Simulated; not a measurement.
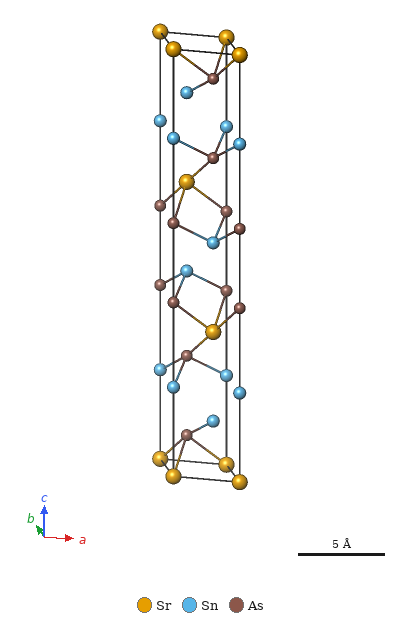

The structure (ball-and-stick view of the cell 3 times as large as that of the calculation, set on its symmetry axes, seen slightly off an axis). An atom can appear more than once, as a periodic image.

Single-point calculation, with input and output: SrSn$_{2}$As$_{2}$

- system: SrSn$_{2}$As$_{2}$ (R-3m, 5 atoms in the cell)
- method: DFT, PBE, plane waves, PAW, no spin polarisation

The structure derives from an entry of the Crystallography Open Database. The geometry comes from this level: r2scan-rvv10 (a point of a series of volumes). It belongs to a series of runs on one base structure; here: volume -8%. Figures and captions count atoms from 1; the log counts them from 0 in places.

## What the program printed
```
Warning: basis.ecutwfc = 260 eV is below the records' recommended 420 eV, and the density's cutoff is lower with it unless basis.ecutrho_ratio is high enough to keep the records' density cutoff: compare with a run at a higher cutoff
basis.fft_grid_basis auto: the FFT boxes are laid along the combinations [[1, 0, -1], [0, 1, -1], [0, 0, 1]] of the cell's own vectors, 4.110, 4.110 and 8.950 Å long. The dense box has 24×24×48 points. Along the cell's own vectors, as sized, it would have 48×48×48, 4.00 times as many. Of the 12 symmetry operations that the crystal satisfies within crystal.symmetry.tolerance (time reversal apart; of a slab, those that keep its plane) the dense box along the cell's own vectors carries 12, and the one as laid loses 8 of those. basis.fft_grid_basis: typed keeps the cell's own vectors: state it where this run's energies or levels are differenced outside the engine with another run's, or held beside a run that keeps those vectors.
scf.n_extra_bands = 5 over 34 filled bands (N_el = 68.0): the run solves 39 bands
Engine: dft, aarch64-unknown-linux-gnu
Pseudopotentials: kind: paw
Pseudopotential: Sr, paw, valence charge 10, recommended cutoff 420 eV (normal), Sr.paw
Pseudopotential: Sn, paw, valence charge 14, recommended cutoff 420 eV (normal), Sn.paw
Pseudopotential: As, paw, valence charge 15, recommended cutoff 420 eV (normal), As.paw
Functional definition: PBE
  parameter kappa = 0.804
  parameter beta = 0.06672455060314922
  exchange = pbe_x(kappa = kappa, mu = beta*pi^2/3)
  correlation = pbe_c(beta = beta)
Crystal: 5 atoms, lattice volume = 126.265 Å³
Basis set: ecut = 260 eV, 1217 PW (Γ), FFT grids on a1−a3, a2−a3, a3, exchange–correlation on 48×48×96 points (8 copies of the dense FFT grid, shifted against one another)
Bands: 39, of which v1, the nominal top of the filled ones, is band 34 counted from 1 (33 counted from 0)
Symmetry: 12 space group operations
Space group: R-3m (ITA 166), of the structure as read, at distance tolerance 5.0e-5 Å
k-points: 13 of 64
Non-local potential: Sr, projectors of the file, l = 0: 3, l = 1: 2, l = 2: 2
Non-local potential: Sn, projectors of the file, l = 0: 2, l = 1: 2, l = 2: 2, l = 3: 2
Non-local potential: As, projectors of the file, l = 0: 2, l = 1: 2, l = 2: 3, l = 3: 1
PAW form: soft (Blöchl's): semilocal exchange-correlation on the pseudo side does not see the compensation charge
PAW one-centre angular grid: Sr, 110 points (default); XC on 64 Gauss nodes
PAW one-centre angular grid: Sn, 590 points (default); XC on 64 Gauss nodes
PAW one-centre angular grid: As, 590 points (default); XC on 64 Gauss nodes
Initial density: superposition of atomic densities (neutral atoms: chi_scale 0, normalization atom), corrected by the library's trained network
Initial wavefunctions: pseudopotential atomic-orbital guess
Functional: x = pbe(κ = 0.804, μ = 0.2195149727645171), c = pbe(β = 0.06672455060314922)
SCF iter   1: F=—  HF=-25305.934799 eV  |F-HF|=—  |Δ(HF+E_count)|=         —  Δρ=5.42e-3  dr2=1.72e-2  ethr=1.77e-3  ⟨swp⟩=7.9  Hψ=2400  notcnv=0
preconditioner: auto → Resta (q_TF=auto, 2.461 Å⁻¹)  ε∞=2.9  [insulator: Δε(μ)=0.194 eV  Ē_g=16.095 eV  σ=0.020 eV  W_gap=0.70  n_scr=36 (ndim 8)  ℏωp=22.4 eV  f_vac=0.000  D(μ)=1.12/eV (n_scr^D=2)  ε∞_Penn≈2.9]
SCF iter   2: F=—  HF=-25305.857379 eV  |F-HF|=—  |Δ(HF+E_count)|=   7.74e-2  Δρ=2.98e-3  dr2=1.13e-2  ethr=2.53e-5  ⟨swp⟩=2.9  Hψ=1141  notcnv=0  defer=5
SCF iter   3: F=—  HF=-25305.854331 eV  |F-HF|=—  |Δ(HF+E_count)|=   3.05e-3  Δρ=1.34e-3  dr2=3.97e-3  ethr=1.66e-5  ⟨swp⟩=3.5  Hψ=1017  notcnv=0  defer=5
SCF iter   4: F=—  HF=-25305.853665 eV  |F-HF|=—  |Δ(HF+E_count)|=   6.66e-4  Δρ=6.34e-4  dr2=5.41e-4  ethr=5.84e-6  ⟨swp⟩=2.5  Hψ=644  notcnv=0  defer=5
SCF iter   5: F=—  HF=-25305.853547 eV  |F-HF|=—  |Δ(HF+E_count)|=   1.18e-4  Δρ=1.49e-4  dr2=2.19e-5  ethr=7.96e-7  ⟨swp⟩=2.0  Hψ=576  notcnv=0  defer=5
SCF iter   6: F=—  HF=-25305.853508 eV  |F-HF|=—  |Δ(HF+E_count)|=   3.94e-5  Δρ=3.09e-5  dr2=1.60e-6  ethr=3.22e-8  ⟨swp⟩=2.6  Hψ=912  notcnv=0  defer=5
SCF iter   7: F=—  HF=-25305.853509 eV  |F-HF|=—  |Δ(HF+E_count)|=   8.15e-7  Δρ=8.19e-6  dr2=1.17e-7  ethr=2.35e-9  ⟨swp⟩=3.0  Hψ=846  notcnv=0  defer=5
SCF iter   8: F=-25305.853509 eV  HF=-25305.853509 eV  |F-HF|=1.59e-9  |Δ(HF+E_count)|=   8.63e-8  Δρ=1.80e-6  dr2=5.36e-9  ethr=1.47e-10  ⟨swp⟩=6.5  Hψ=1919  notcnv=0
SCF 1 converged in 8 iterations: F = -25305.853509 eV  dr2 = 5.36e-9
  greatest PAW one-centre occupation: 0.999 electrons in one spin orbital (limit 2), on the As atom at site 4 (counted from 0), in its partial waves of l = 2
```

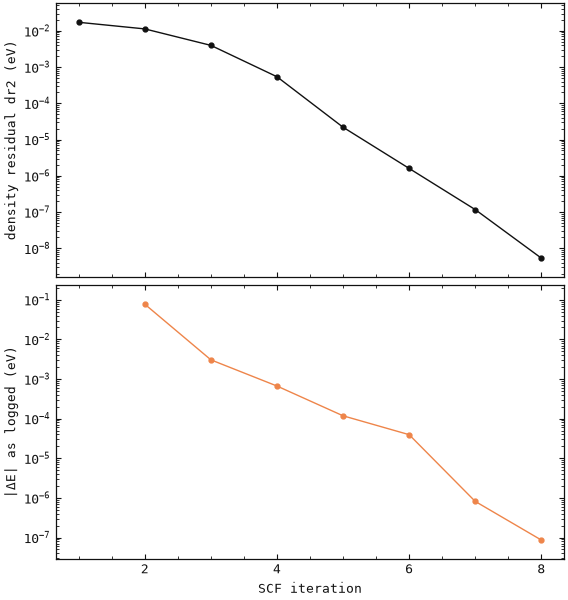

Convergence of the self-consistent field: density residual dr2 and size of the energy change against the SCF iteration. The residual falls at every step.

```
SCF converged after 8 iterations
Free energy (F): -25305.853509 eV
Harris-Foulkes:  -25305.853509 eV  (|F-HF|=1.59e-9)
Internal energy: -25305.852151 eV  (E = F + TS)
E sigma→0 (E₀):  -25305.852830 eV
Entropy (-TS):   -0.001358 eV (-0.272 meV/atom)
Fermi energy:    11.201061 eV
--- Per-component energies (eV) ---
  E_band       = -704.916973
  E_kinetic    = 837.766465
  E_local      = -6074.150592  (includes V_loc(G=0)·N_el)
  E_nonlocal   = -1191.526121
  E_hartree    = 3281.405404
  E_xc         = -1102.200544
  E_vxc        = -519.440861  (∫ρ·V_xc dr)
  E_paw        = -14651.210860  (= ΣΔE_a)
  E_vpaw       = -320.378484  (= ΣTr[D̂ρ^β])
  E_aug_tail   = -0.000251  (compensation charges beyond the density's cutoff)
  E_ewald      = -6405.935653
  E_smearing   = -0.001358  (= −TS)
  E_closure    = 0.000000  (closes the sum)
  Σ components = -25305.853509   (vs F -25305.853509, Δ=0.00e0)
--- Forces (eV/Å), atoms counted from 1 ---
  atom   1  Sr    -0.00000000     0.00000000    -0.00000000
  atom   2  Sn     0.00000000    -0.00000000    -0.42976602
  atom   3  Sn     0.00000000     0.00000000     0.42976602
  atom   4  As    -0.00000000    -0.00000000    -0.17629222
  atom   5  As     0.00000000     0.00000000     0.17629222
  max |Σ_I F_I| component: 5.78e-19 eV/Å
--- Stress (GPa, compression-positive) ---
        8.074081       0.000000      -0.000000
        0.000000       8.074081      -0.000000
        0.000000      -0.000000       6.286899
  P = ⅓ Tr σ = 7.4784 GPa (74.784 kbar)
--- Band table (eV; the first three rows and the last of 13) ---
  k-point 0: bands = ["-25.2948", "-25.2948", "-25.2839", "-25.2839", "-25.2528", "-25.2528", "-25.2487", "-25.2487", "-25.2485", "-25.2436", "-24.6869", "-11.0743", "-11.0743", "-11.0300", "-11.0300", "-11.0143", "-10.9572", "-10.9572", "-10.9360", "-10.9238", "-10.9238", "-6.9429", "-6.6587", "-6.6587", "-1.8960", "-1.0778", "2.8653", "6.4849", "8.3897", "9.0190", "9.0190", "9.5172", "9.5172", "11.2461", "11.4266", "12.0755", "12.0755", "13.8184", "14.0235"]
  k-point 1: bands = ["-25.2897", "-25.2840", "-25.2826", "-25.2802", "-25.2626", "-25.2566", "-25.2553", "-25.2531", "-25.2429", "-25.2407", "-24.6747", "-11.0800", "-11.0744", "-11.0301", "-11.0051", "-10.9899", "-10.9769", "-10.9628", "-10.9505", "-10.9262", "-10.9202", "-6.8830", "-6.8281", "-6.6917", "-1.2389", "-0.7081", "3.1859", "4.9982", "6.5887", "8.3181", "8.3466", "8.7441", "9.2421", "9.6901", "11.8833", "12.4734", "12.5264", "12.9995", "14.0767"]
  k-point 2: bands = ["-25.2853", "-25.2845", "-25.2746", "-25.2713", "-25.2557", "-25.2555", "-25.2534", "-25.2526", "-25.2391", "-25.2364", "-24.6626", "-11.0657", "-11.0651", "-11.0250", "-11.0129", "-10.9790", "-10.9697", "-10.9580", "-10.9505", "-10.9428", "-10.9181", "-6.9904", "-6.8163", "-6.7247", "-0.1963", "-0.1484", "2.4507", "3.8032", "6.2889", "7.4881", "7.6355", "7.9125", "8.4802", "10.0119", "11.2179", "12.4585", "12.5712", "12.6767", "13.5183"]
  k-point 12: bands = ["-25.2944", "-25.2944", "-25.2783", "-25.2783", "-25.2712", "-25.2712", "-25.2572", "-25.2546", "-25.2546", "-25.2420", "-24.6871", "-11.0855", "-11.0855", "-11.0253", "-11.0253", "-11.0085", "-10.9648", "-10.9648", "-10.9469", "-10.9227", "-10.9227", "-6.9454", "-6.6588", "-6.6588", "-1.5855", "-1.4823", "3.2867", "5.5572", "9.0008", "9.0008", "9.5292", "9.5292", "9.9326", "10.3806", "11.3433", "12.5768", "12.5768", "12.9091", "13.1443"]
```

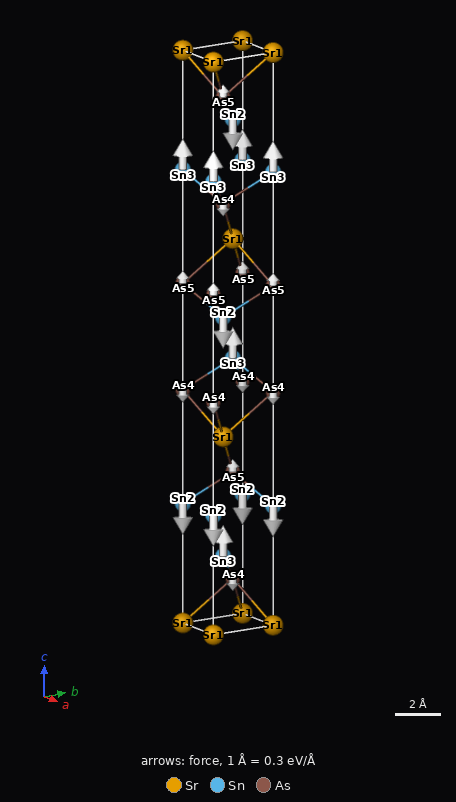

Forces on the atoms as white arrows (ball-and-stick view of the cell 3 times as large as that of the calculation, set on its symmetry axes, seen slightly off an axis; atoms are numbered from 1 in the order of the input). The largest act on Sn2, Sn3 (0.43 eV/Å); As4, As5 (0.18 eV/Å). The geometry is not a stationary point of this energy.

This output came from the following input.

## Input file
```yaml
crystal:
  lattice:
    - [2.0551601136, 1.1865472448, 8.6297919314]
    - [-2.0551601136, 1.1865472448, 8.6297919314]
    - [0.0, -2.3730944896, 8.6297919314]
  atoms:
    - { symbol: Sr, position: [0.0, 0.0, 0.0] }
    - { symbol: Sn, position: [0.2086886888, 0.2086886888, 0.2086886888] }
    - { symbol: Sn, position: [0.7913113112, 0.7913113112, 0.7913113112] }
    - { symbol: As, position: [0.4071246535, 0.4071246535, 0.4071246535] }
    - { symbol: As, position: [0.5928753465, 0.5928753465, 0.5928753465] }
kpoints:
  mp_grid: { grid: [4, 4, 4] }
hamiltonian:
  xc: pbe
scf:
  occupations: { method: fermi_dirac, width: 0.02 }
  n_extra_bands: 5
output:
  forces: true
  stress: true
  eigenvalues: true
basis:
  ecutwfc: 260
```

Run as:
```bash
dft run input.yaml --threads 2 --pin off --max-ram 3686MiB --backend cpu --events-out ev --progress --plain --runs-dir out
```

## Summary

| quantity | value |
| --- | --- |
| outcome | converged |
| space group (tolerance 0.01 Å) | R-3m (166) |
| electrons treated | 68 |
| free energy | −25305.8535 eV |
| Fermi energy | 11.201 eV |
| band gap | none (metallic) |
| pressure | 7.48 GPa |
| largest force (length of the vector) | 0.430 eV/Å |
| hardware | 2 threads of Arm Neoverse V1, 24 GiB of memory available, shared host |
| wall time | 1.4 s (CPU time 2.5 s) |
| peak memory | 0.35 GiB |

Warnings of the run: the cutoff is below the recommended one.
